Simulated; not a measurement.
# Cl3HNV: a spread of methods and bases, part 2 of 2

Gaussian basis; the settings change from run to run.

### 6 B97M-V/aug-pcseg-2

This run has high accuracy.

File in.yaml:

```yaml
crystal:
  periodic: [false, false, false]
  atoms:
    - {symbol: N, position_ang: [-0.555938, 0.462525, 0.953433]}
    - {symbol: V, position_ang: [0.182383, -0.158035, -0.306642]}
    - {symbol: Cl, position_ang: [1.793295, -1.362367, 0.421330]}
    - {symbol: Cl, position_ang: [-1.249586, -1.333732, -1.375528]}
    - {symbol: Cl, position_ang: [0.899887, 1.468509, -1.496119]}
    - {symbol: H, position_ang: [-1.027841, 0.859101, 1.757426]}
basis:
  gaussian: {orbitals: aug-pcseg-2}
hamiltonian: {xc: {name: B97M-V}}
accuracy: high
```

Command:

```sh
> dft run in.yaml --threads 2 --pin off --events-out ev --progress --plain --max-ram 32768MiB --backend cpu
```

What it wrote:

```text
Functional definition: B97M-V
  name "B97M-V"
  cite "Mardirossian & Head-Gordon, J. Chem. Phys. 142, 074111 (2015) doi:10.1063/1.4907719"
  cite "Becke, J. Chem. Phys. 107, 8554 (1997) doi:10.1063/1.475007"
  cite "Vydrov & Van Voorhis, J. Chem. Phys. 133, 244103 (2010) doi:10.1063/1.3521275"
  # Of w^i u^j: cxij and so on, Table III.
  parameter cx00 = 1.000
  parameter cx01 = 1.308
  parameter cx02 = 1.901
  parameter cx10 = 0.416
  parameter cx11 = 3.070
  parameter css00 = 1.000
  parameter css02 = -1.855
  parameter css10 = -5.668
  parameter css32 = -20.497
  parameter css42 = -20.364
  parameter cos00 = 1.000
  parameter cos01 = 1.573
  parameter cos03 = -6.298
  parameter cos10 = 2.535
  parameter cos32 = -6.427
  parameter b = 6.0
  parameter c = 0.01
  gx(w, u) = cx00 + cx01*u + cx02*u^2 + (cx10 + cx11*u)*w
  gss(w, u) = css00 + css02*u^2 + css10*w + (css32*w^3 + css42*w^4)*u^2
  gos(w, u) = cos00 + cos01*u + cos03*u^3 + cos10*w + cos32*w^3*u^2
  exchange = spin_sum(e_x_unif_s*gx(b97_w, b97_u_x))
  correlation = spin_sum(e_c_pw_mod_same_spin*gss(b97_w, b97_u_same))
      + integral(e_c_pw_mod_opposite_spin*gos(b97_w_opposite, b97_u_opposite)) + vv10(b, c)
4713 factors; integrals over basis functions are off by at most 4.2e-9 eV
mean field evaluation 1: about -64739.2261 eV, gradient 8.0e1 eV
mean field evaluation 2: about -64632.8601 eV, gradient 1.9e2 eV
mean field evaluation 4: about -64737.1254 eV, gradient 1.0e2 eV
mean field evaluation 8: about -64752.7624 eV, gradient 3.3e-1 eV
mean field evaluation 16: about -64752.7626 eV, gradient 8.9e-8 eV
mean field -64752.76257409 eV, -2379.6201335990 hartree, gradient 8.9e-8 eV, S^2 0.000000; 0 other end points of the search recorded, 0 dependent functions left out
reference -64752.76258651 eV, -2379.6201340555 hartree; 41, 41 occupied and 259, 259 virtual orbitals, 4713 factors
Total energy: -64752.76258651 eV, -2379.6201340555 hartree
```

Wall time 3 min (2 threads, shared host); peak memory 3.1 GiB.

### 7 PBEsol/def2-TZVP

Set apart from the defaults: charge +1, multiplicity 2, restricted open-shell orbitals, atoms shaken by 0.03 Å, D3(BJ) with three-body dispersion.

File in.yaml:

```yaml
crystal:
  periodic: [false, false, false]
  atoms:
    - {symbol: N, position_ang: [-0.559504, 0.456459, 0.890031]}
    - {symbol: V, position_ang: [0.162092, -0.175683, -0.308539]}
    - {symbol: Cl, position_ang: [1.805118, -1.339869, 0.414448]}
    - {symbol: Cl, position_ang: [-1.243349, -1.328853, -1.412812]}
    - {symbol: Cl, position_ang: [0.875773, 1.458235, -1.443392]}
    - {symbol: H, position_ang: [-1.039513, 0.837110, 1.771480]}
basis:
  gaussian: {orbitals: def2-TZVP}
total_charge: 1
magnetization: {spin_polarized: false, initial_magnetization: 1}
hamiltonian: {xc: {name: PBEsol}, dispersion: d3bjatm}
output: {forces: true}
```

Launched as before.

What it wrote:

```text
Functional definition: PBEsol
  name "PBEsol"
  cite "Perdew et al., Phys. Rev. Lett. 100, 136406 (2008) doi:10.1103/PhysRevLett.100.136406"
  cite "Perdew, Burke & Ernzerhof, Phys. Rev. Lett. 77, 3865 (1996) doi:10.1103/PhysRevLett.77.3865"
  parent pbesol
  exchange = pbesol_x
  correlation = pbesol_c
1401 factors; their error is unknown
mean field evaluation 1: about -64575.0917 eV, gradient 2.2e2 eV
mean field evaluation 2: about -64114.4462 eV, gradient 3.8e2 eV
mean field evaluation 4: about -64302.7517 eV, gradient 4.6e2 eV
mean field evaluation 8: about -64644.9766 eV, gradient 2.6e1 eV
mean field evaluation 16: about -64647.1159 eV, gradient 8.4e0 eV
mean field evaluation 32: about -64647.4017 eV, gradient 2.0e-4 eV
mean field evaluation 64: about -64581.1072 eV, gradient 1.5e2 eV
mean field evaluation 96: about -64549.1649 eV, gradient 1.3e2 eV
mean field evaluation 128: about -64569.6724 eV, gradient 1.5e2 eV
mean field evaluation 160: about -64553.7313 eV, gradient 1.3e2 eV
mean field evaluation 192: about -64483.1833 eV, gradient 2.5e2 eV
mean field evaluation 224: about -64647.4025 eV, gradient 3.8e-3 eV
mean field evaluation 256: about -63928.3900 eV, gradient 5.6e2 eV
mean field evaluation 288: about -64647.3645 eV, gradient 2.9e0 eV
mean field evaluation 320: about -64647.2401 eV, gradient 1.4e0 eV
mean field evaluation 352: about -64637.8203 eV, gradient 5.0e1 eV
mean field -64647.40246416 eV, -2375.7482209745 hartree, gradient 3.0e-6 eV, S^2 0.750000; 17 other end points of the search recorded, 0 dependent functions left out
the calculation of the forces begins
reference -64647.40250721 eV, -2375.7482225568 hartree; 41, 40 occupied and 152, 153 virtual orbitals, 1401 factors
Total energy: -64647.50930175 eV, -2375.7521471838 hartree
Atom 0 at    -0.559504     0.456459     0.890031 Å, force    -3.064813     2.424424     5.379454 eV/Å
Atom 1 at     0.162092    -0.175683    -0.308539 Å, force     2.824822    -2.441273    -4.491170 eV/Å
Atom 2 at     1.805118    -1.339869     0.414448 Å, force    -0.242568     0.130586     0.148272 eV/Å
Atom 3 at    -1.243349    -1.328853    -1.412812 Å, force    -0.075877     0.073339     0.128560 eV/Å
Atom 4 at     0.875773     1.458235    -1.443392 Å, force    -0.001472     0.214248    -0.093895 eV/Å
Atom 5 at    -1.039513     0.837110     1.771480 Å, force     0.559909    -0.401323    -1.071222 eV/Å
Dipole moment:    -0.175270     0.171760     0.521988 e Å
```

It took 2.3 min on 2 threads, shared host; peak memory 0.64 GiB.

Largest force 6.649 eV/Å.

### 8 wB97X-V/def2-TZVP

Set apart from the defaults: a grid of angular degree 47, relativity set to none, high accuracy.

File in.yaml:

```yaml
crystal:
  periodic: [false, false, false]
  atoms:
    - {symbol: N, position_ang: [-0.555938, 0.462525, 0.953433]}
    - {symbol: V, position_ang: [0.182383, -0.158035, -0.306642]}
    - {symbol: Cl, position_ang: [1.793295, -1.362367, 0.421330]}
    - {symbol: Cl, position_ang: [-1.249586, -1.333732, -1.375528]}
    - {symbol: Cl, position_ang: [0.899887, 1.468509, -1.496119]}
    - {symbol: H, position_ang: [-1.027841, 0.859101, 1.757426]}
basis:
  gaussian: {orbitals: def2-TZVP, final_grid: {core_spheres: 20, valence_spheres: 16, degree: 47}}
hamiltonian: {xc: {name: wB97X-V}, pseudopotentials: {relativity: none}}
accuracy: high
output: {forces: true}
```

The command is unchanged.

What it wrote:

```text
Functional definition: wB97X-V
  name "wB97X-V"
  cite "Mardirossian & Head-Gordon, Phys. Chem. Chem. Phys. 16, 9904 (2014) doi:10.1039/C3CP54374A"
  cite "Becke, J. Chem. Phys. 107, 8554 (1997) doi:10.1063/1.475007"
  cite "Vydrov & Van Voorhis, J. Chem. Phys. 133, 244103 (2010) doi:10.1063/1.3521275"
  parameter omega = 0.3/bohr
  parameter cx = 0.167
  parameter cx1 = 0.603
  parameter cx2 = 1.194
  parameter css0 = 0.556
  parameter css1 = -0.257
  parameter cos0 = 1.219
  parameter cos1 = -1.850
  parameter b = 6.0
  parameter c = 0.01
  exchange = spin_sum(e_x_unif_sr(omega)*poly(b97_u_x, 1 - cx, cx1, cx2)) + cx*exact_x_sr(omega) + exact_x_lr(omega)
  correlation = spin_sum(e_c_pw_same_spin*poly(b97_u_same, css0, css1))
      + integral(e_c_pw_opposite_spin*poly(b97_u_opposite, cos0, cos1)) + vv10(b, c)
3202 factors; integrals over basis functions are off by at most 5.5e-9 eV
498 factors; integrals over basis functions are off by at most 1.4e-9 eV
mean field evaluation 1: about -64746.6249 eV, gradient 7.9e1 eV
mean field evaluation 2: about -64569.9307 eV, gradient 3.9e2 eV
mean field evaluation 4: about -64757.3514 eV, gradient 1.7e1 eV
mean field evaluation 8: about -64757.9134 eV, gradient 1.4e0 eV
mean field evaluation 16: about -64757.9173 eV, gradient 1.1e-3 eV
mean field evaluation 32: about -64757.9173 eV, gradient 4.0e-8 eV
mean field -64757.91729983 eV, -2379.8095662761 hartree, gradient 4.0e-8 eV, S^2 0.000000; 0 other end points of the search recorded, 0 dependent functions left out
the calculation of the forces begins
reference -64757.91729963 eV, -2379.8095662686 hartree; 41, 41 occupied and 152, 152 virtual orbitals, 3202 factors
Total energy: -64757.91729963 eV, -2379.8095662686 hartree
Atom 0 at    -0.555938     0.462525     0.953433 Å, force     0.243241    -0.204492    -0.416238 eV/Å
Atom 1 at     0.182383    -0.158035    -0.306642 Å, force    -0.206394     0.173492     0.352665 eV/Å
Atom 2 at     1.793295    -1.362367     0.421330 Å, force     0.009745    -0.006834     0.014897 eV/Å
Atom 3 at    -1.249586    -1.333732    -1.375528 Å, force    -0.017930    -0.006718    -0.001409 eV/Å
Atom 4 at     0.899887     1.468509    -1.496119 Å, force     0.001761     0.018952    -0.002513 eV/Å
Atom 5 at    -1.027841     0.859101     1.757426 Å, force    -0.030423     0.025600     0.052599 eV/Å
Dipole moment:    -0.255304     0.214563     0.435231 e Å
```

It took 74 s on 2 threads, shared host; peak memory 1.3 GiB.

Largest force 0.524 eV/Å, dipole 2.63 D.

### 9 All runs side by side

| level | charge | multiplicity | geometry | functions | energy (eV) | time |
| --- | --- | --- | --- | --- | --- | --- |
| wB97X-V/aug-pcseg-2 | 0 | 1 | relaxed | 300 | -64759.140 | 3.1 min |
| PBEsol/def2-SVPD | 0 | 3 | relaxed | 143 | -64637.662 | 4.1 min |
| wB97X/def2-mTZVP | 0 | 1 | shaken | 121 | -64765.553 | 39 s |
| B3LYP5/def2-mTZVPP | 0 | 1 | relaxed, point charge | 143 | -64760.810 | 13 s |
| B97M-V/aug-pcseg-2 | 0 | 1 | relaxed | 300 | -64752.763 | 3 min |
| PBEsol/def2-TZVP | 1 | 2 | shaken | 193 | -64647.509 | 2.3 min |
| wB97X-V/def2-TZVP | 0 | 1 | relaxed | 193 | -64757.917 | 74 s |

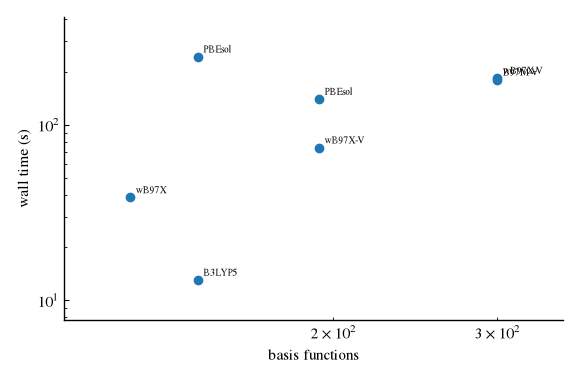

Wall time against the number of basis functions (shared host).

### 10 Results

The summary covers parts 1 to 2.

| quantity | value |
| --- | --- |
| runs | 7 |
| quickest | B3LYP5/def2-mTZVPP, 13 s |
| slowest | PBEsol/def2-SVPD, 4.1 min |
| spread of total energies, same state and geometry | 6.4 eV |
| dipole, same state and geometry | 2.60 to 2.63 D |

Run time spans a factor of 19, from B3LYP5/def2-mTZVPP to PBEsol/def2-SVPD. The jobs differ in tasks and options as well as level. The totals spread over 6 eV; they can't be compared across methods or bases. At the PBE0-D4/def2-TZVP geometry and in the same state, runs without warnings or point charges leave forces up to 0.52 eV/Å (wB97X-V/def2-TZVP), against 4.1 eV/Å where the atoms were moved.
